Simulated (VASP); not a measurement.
# Sb on the Te site in Ge2Sb2Te5, part 4 of 9

Wanted: what Sb on the Te site costs in Ge2Sb2Te5 and how the lattice relaxes round it. The start is a computed cell from the Materials Project.

VASP 6.6.1, plane waves and PAW; the level of theory is named at each step.

So far. Step 2 (Relaxing the host crystal): The run ended after 29 ionic steps, 0.086 eV below its first step, once forces and stress met EDIFFG = -0.03.

## Step 4: The perfect supercell

This step: r2SCAN; plane waves and PAW (Te, Sb, Ge) (VASP 6.6.1).

System of this step: Ge2Sb2Te5. The structure is trigonal, space group P-3m1 (No. 164). Conventional cell: a = 4.276 Å, b = 4.276 Å, c = 17.416 Å, α = 90.00°, β = 90.00°, γ = 120.00°. Te has 3 Sb at 2.98 Å nearest. Te has 3 Ge at 2.97 Å and 3 Sb at 3.20 Å nearest. Nearest to Te lie 6 Ge at 3.02 Å. Sb has 6 Te at 2.98 to 3.20 Å nearest. Nearest to Ge lie 6 Te at 2.97 to 3.02 Å. Farther neighbours and most contacts between anions are not listed.

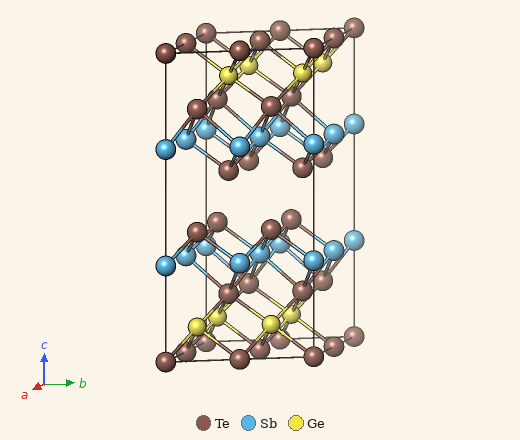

The cell of this step (tellurium brown, antimony blue, germanium yellow). Bonds to atoms that aren't drawn are left out. Some periodic images of atoms are drawn too.

The same cell, mesh and cutoff without the defect give the energy to subtract and, in a gapped host, the band edges to count from, so that most errors cancel.

Contents of INCAR:

```
SYSTEM = Ge2Sb2Te5
PREC = Normal
ENCUT = 300
EDIFF = 1E-05
NELM = 120
ISMEAR = 0
SIGMA = 0.05
LREAL = Auto
ALGO = Normal
METAGGA = R2SCAN
LASPH = .TRUE.
NBANDS = 124
LORBIT = 11
LWAVE = .FALSE.
LCHARG = .FALSE.
NCORE = 4
```

Contents of POSCAR:

```
Ge2Sb2Te5
1.0
    8.5526839196      0.0000000000      0.0000000000
   -4.2763419598      7.4068415448      0.0000000000
    0.0000000000      0.0000000000     17.4155252126
Te Sb Ge
20 8 8
Direct
    0.3333333334      0.1666666666      0.4070019122
    0.3333333334      0.6666666666      0.4070019122
    0.8333333333      0.1666666666      0.4070019122
    0.8333333333      0.6666666666      0.4070019122
    0.1666666666      0.3333333334      0.5929980878
    0.1666666666      0.8333333333      0.5929980878
    0.6666666667      0.3333333334      0.5929980878
    0.6666666667      0.8333333333      0.5929980878
    0.1666666666      0.3333333334      0.1941118308
    0.1666666666      0.8333333333      0.1941118308
    0.6666666667      0.3333333334      0.1941118308
    0.6666666667      0.8333333333      0.1941118308
    0.3333333334      0.1666666666      0.8058881692
    0.3333333334      0.6666666666      0.8058881692
    0.8333333333      0.1666666666      0.8058881692
    0.8333333333      0.6666666666      0.8058881692
    0.0000000000      0.0000000000      0.0000000000
    0.0000000000      0.5000000000      0.0000000000
    0.5000000000      0.0000000000      0.0000000000
    0.5000000000      0.5000000000      0.0000000000
    0.0000000000      0.0000000000      0.3113282304
    0.0000000000      0.5000000000      0.3113282304
    0.5000000000      0.0000000000      0.3113282304
    0.5000000000      0.5000000000      0.3113282304
    0.0000000000      0.0000000000      0.6886717696
    0.0000000000      0.5000000000      0.6886717696
    0.5000000000      0.0000000000      0.6886717696
    0.5000000000      0.5000000000      0.6886717696
    0.3333333334      0.1666666666      0.0995643206
    0.3333333334      0.6666666666      0.0995643206
    0.8333333333      0.1666666666      0.0995643206
    0.8333333333      0.6666666666      0.0995643206
    0.1666666666      0.3333333334      0.9004356794
    0.1666666666      0.8333333333      0.9004356794
    0.6666666667      0.3333333334      0.9004356794
    0.6666666667      0.8333333333      0.9004356794
```

Contents of KPOINTS:

```
Automatic mesh
0
Gamma
2 2 1
0 0 0
```

Potentials, in the order of the species: Te, Sb and Ge (PBE family, release 64).

On the command line:

```bash
$ mpirun -np 4 vasp_std
```

The log of the run:

```text
[banner, memory and clock lines left out]
running    4 mpi-ranks, on    1 nodes
 distrk:  each k-point on    4 cores,    1 groups
 distr:  one band on    4 cores,    1 groups

 POSCAR found type information on POSCAR TeSbGe
 POSCAR found :  3 types and      36 ions
 [... a notice as in an earlier step ...]

 LDA part: xc-table for (None), standard interpolation
 POSCAR, INCAR and KPOINTS ok, starting setup
 FFT: planning ... GRIDC
 FFT: planning ... GRID_SOFT
 FFT: planning ... GRID
 WAVECAR not read
 entering main loop
       N       E                     dE             d eps       ncg     rms          rms(c)
DAV:   1     0.146278130338E+00    0.14628E+00   -0.51083E+04   496   0.829E+02
DAV:   2    -0.781487326203E+03   -0.78163E+03   -0.74573E+03   580   0.164E+02
DAV:   3    -0.854747143021E+03   -0.73260E+02   -0.71391E+02   600   0.508E+01
DAV:   4    -0.857018392934E+03   -0.22712E+01   -0.22377E+01   600   0.941E+00
DAV:   5    -0.857108694405E+03   -0.90301E-01   -0.89992E-01   640   0.189E+00    0.198E+01
DAV:   6    -0.827563755463E+03    0.29545E+02   -0.57528E+00   600   0.768E+00    0.151E+01
DAV:   7    -0.828199265876E+03   -0.63551E+00   -0.27151E+00   604   0.513E+00    0.576E+00
DAV:   8    -0.827976032203E+03    0.22323E+00   -0.73480E-01   612   0.396E+00    0.253E+00
DAV:   9    -0.827966270286E+03    0.97619E-02   -0.21043E-01   624   0.140E+00    0.181E+00
DAV:  10    -0.827976176295E+03   -0.99060E-02   -0.44632E-02   592   0.447E-01    0.245E+00
DAV:  11    -0.827973544149E+03    0.26321E-02   -0.11495E-02   592   0.246E-01    0.174E+00
DAV:  12    -0.827969348602E+03    0.41955E-02   -0.25608E-02   552   0.303E-01    0.957E-01
DAV:  13    -0.827969553314E+03   -0.20471E-03   -0.44561E-03   584   0.133E-01    0.848E-01
DAV:  14    -0.827969553334E+03   -0.20442E-07   -0.17060E-04   616   0.309E-02    0.820E-01
DAV:  15    -0.827969533084E+03    0.20250E-04   -0.74228E-06   296   0.764E-03    0.798E-01
DAV:  16    -0.827969165519E+03    0.36756E-03   -0.29588E-03   624   0.121E-01    0.358E-01
DAV:  17    -0.827969212847E+03   -0.47327E-04   -0.68310E-04   544   0.515E-02    0.304E-01
DAV:  18    -0.827969209538E+03    0.33087E-05   -0.11715E-05   312   0.878E-03
   1 F= -.82796921E+03 E0= -.82796921E+03  d E =-.265793E-11
```

Wall time 83 s (4 MPI ranks of AMD EPYC 9R45, shared host); peak memory 0.68 GiB.

From OUTCAR (step 4):

```text
  LATTYP: Found a hexagonal cell.
 ALAT       =     8.5526839196
 C/A-ratio  =     2.0362643325

The static configuration has the point symmetry D_3d.

 Found      2 irreducible k-points:

   k-points           NKPTS =      2   k-points in BZ     NKDIM =      2   number of bands    NBANDS=    124

   dimension x,y,z NGX =    36 NGY =   36 NGZ =   80
   dimension x,y,z NGXF=    72 NGYF=   72 NGZF=  160

   ENCUT  =  300.0 eV  22.05 Ry    4.70 a.u.  12.08 12.08 24.60*2*pi/ulx,y,z

   NELECT =     192.0000    total number of electrons

 E-fermi :   5.8494

 k-point     1 :       0.0000    0.0000    0.0000
  band No.  band energies     occupation
    ...
     92       5.0122      2.00000
     93       5.0122      2.00000
     94       5.0122      2.00000
     95       5.0298      2.00000
     96       5.6165      2.00000
     97       6.1637      0.00000
     98       6.1637      0.00000
     99       6.3591      0.00000
    100       6.4840      0.00000
    101       6.4841      0.00000
    ...

 k-point     2 :       0.5000    0.0000    0.0000
  band No.  band energies     occupation
    ...
     92       5.0818      2.00000
     93       5.1357      2.00000
     94       5.1357      2.00000
     95       5.3536      2.00000
     96       5.3536      2.00000
     97       6.6604      0.00000
     98       6.6604      0.00000
     99       6.7521      0.00000
    100       6.7521      0.00000
    101       6.8624      0.00000
    ...

  Total        0.5376237      0.5376237      0.1419843      0.0000000      0.0000000     -0.0000000
  in kB        0.7807589      0.7807589      0.2061953      0.0000000      0.0000000     -0.0000000
  external PRESSURE =       0.5892377 kB  Pullay stress =       0.0000000 kB

  energy-cutoff  :      300.00
  volume of cell :     1103.25
      direct lattice vectors                 reciprocal lattice vectors
     8.552683920  0.000000000  0.000000000     0.116922361  0.067505157  0.000000000
    -4.276341960  7.406841545  0.000000000     0.000000000  0.135010314  0.000000000
     0.000000000  0.000000000 17.415525213     0.000000000  0.000000000  0.057420031

 POSITION                                       TOTAL-FORCE (eV/Angst)
 -----------------------------------------------------------------------------------
      2.13817      1.23447      7.08815         0.000000      0.000000     -0.007465
      0.00000      4.93789      7.08815         0.000000      0.000000     -0.007465
      6.41451      1.23447      7.08815         0.000000      0.000000     -0.007465
      4.27634      4.93789      7.08815        -0.000000      0.000000     -0.007465
     -0.00000      2.46895     10.32737         0.000000     -0.000000      0.007465
     -2.13817      6.17237     10.32737        -0.000000     -0.000000      0.007465
      4.27634      2.46895     10.32737         0.000000     -0.000000      0.007465
      2.13817      6.17237     10.32737         0.000000     -0.000000      0.007465
     -0.00000      2.46895      3.38056         0.000000     -0.000000     -0.044023
     -2.13817      6.17237      3.38056        -0.000000      0.000000     -0.044023
      4.27634      2.46895      3.38056         0.000000      0.000000     -0.044023
      2.13817      6.17237      3.38056        -0.000000     -0.000000     -0.044023
      2.13817      1.23447     14.03497         0.000000     -0.000000      0.044023
      0.00000      4.93789     14.03497        -0.000000      0.000000      0.044023
      6.41451      1.23447     14.03497        -0.000000      0.000000      0.044023
      4.27634      4.93789     14.03497        -0.000000     -0.000000      0.044023
      0.00000      0.00000      0.00000        -0.000000      0.000000      0.000000
     -2.13817      3.70342      0.00000        -0.000000      0.000000      0.000000
      4.27634      0.00000      0.00000        -0.000000      0.000000      0.000000
      2.13817      3.70342      0.00000        -0.000000      0.000000      0.000000
      0.00000      0.00000      5.42194        -0.000000     -0.000000     -0.007147
     -2.13817      3.70342      5.42194         0.000000      0.000000     -0.007147
      4.27634      0.00000      5.42194        -0.000000     -0.000000     -0.007147
      2.13817      3.70342      5.42194        -0.000000      0.000000     -0.007147
      0.00000      0.00000     11.99358        -0.000000     -0.000000      0.007147
     -2.13817      3.70342     11.99358        -0.000000      0.000000      0.007147
      4.27634      0.00000     11.99358         0.000000      0.000000      0.007147
      2.13817      3.70342     11.99358         0.000000     -0.000000      0.007147
      2.13817      1.23447      1.73396        -0.000000     -0.000000      0.013185
      0.00000      4.93789      1.73396        -0.000000     -0.000000      0.013185
      6.41451      1.23447      1.73396         0.000000      0.000000      0.013185
      4.27634      4.93789      1.73396        -0.000000     -0.000000      0.013185
     -0.00000      2.46895     15.68156        -0.000000      0.000000     -0.013185
     -2.13817      6.17237     15.68156        -0.000000      0.000000     -0.013185
      4.27634      2.46895     15.68156         0.000000      0.000000     -0.013185
      2.13817      6.17237     15.68156        -0.000000      0.000000     -0.013185
 -----------------------------------------------------------------------------------
    total drift:                               -0.000001      0.000001      0.000000

  FREE ENERGIE OF THE ION-ELECTRON SYSTEM (eV)
  ---------------------------------------------------
  free  energy   TOTEN  =      -827.9692095382 eV

  energy  without entropy=     -827.9692095382  energy(sigma->0) =     -827.96920954

 total charge
# of ion       s       p       d       tot
------------------------------------------
    1        1.409   1.939   0.028   3.376
    2        1.409   1.939   0.028   3.376
    3        1.409   1.939   0.028   3.376
    4        1.409   1.939   0.028   3.376
    5        1.409   1.939   0.028   3.376
    6        1.409   1.939   0.028   3.376
    7        1.409   1.939   0.028   3.376
    8        1.409   1.939   0.028   3.376
    9        1.389   1.976   0.034   3.400
   10        1.389   1.976   0.034   3.400
   11        1.389   1.976   0.034   3.400
   12        1.389   1.976   0.034   3.400
   13        1.389   1.976   0.034   3.400
   14        1.389   1.976   0.034   3.400
   15        1.389   1.976   0.034   3.400
   16        1.389   1.976   0.034   3.400
   17        1.385   1.976   0.033   3.394
   18        1.385   1.976   0.033   3.394
   19        1.385   1.976   0.033   3.394
   20        1.385   1.976   0.033   3.394
   21        1.277   0.960   0.052   2.289
   22        1.277   0.960   0.052   2.289
   23        1.277   0.960   0.052   2.289
   24        1.277   0.960   0.052   2.289
   25        1.277   0.960   0.052   2.289
   26        1.277   0.960   0.052   2.289
   27        1.277   0.960   0.052   2.289
   28        1.277   0.960   0.052   2.289
   29        1.340   0.762   0.054   2.156
   30        1.340   0.762   0.054   2.156
   31        1.340   0.762   0.054   2.156
   32        1.340   0.762   0.054   2.156
   33        1.340   0.762   0.054   2.156
   34        1.340   0.762   0.054   2.156
   35        1.340   0.762   0.054   2.156
   36        1.340   0.762   0.054   2.156
--------------------------------------------------
tot         48.862  53.003   1.477 103.343

[... 1 part as in an earlier step ...]

[... 3 further parts left out ...]
```

Numbers from this step:

* electronic cycles: 18
* electrons: 192
* free energy (TOTEN): -827.9692 eV
* Fermi energy: 5.849 eV
* gap on the k-mesh: 0.5472 eV

No direct gap is given, since this cell folds other wave vectors onto the zone centre.

The perfect cell has a gap of 0.55 eV on this mesh, with its valence-band top at 5.617 eV, and charged states follow.

(Continued in part 5 of 9.)

[Lines on the potential files, build, host, timing and source positions are cut from VASP's logs without a mark.]

[Logs are printed without paths, hosts, clocks, repeated set-up lines and the standing remarks that a program may print on its own settings, such as how far it seeks lower states.]

[Hosts, paths, dates, database ids (printed as entryN), source tags and the programs' standing remarks are cut or masked in the printed files.]

[Runs that stopped without an error message from VASP are left out.]

[In band tables of VASP the shares of atoms and orbitals are scaled to a sum of 1 inside the atoms' spheres.]
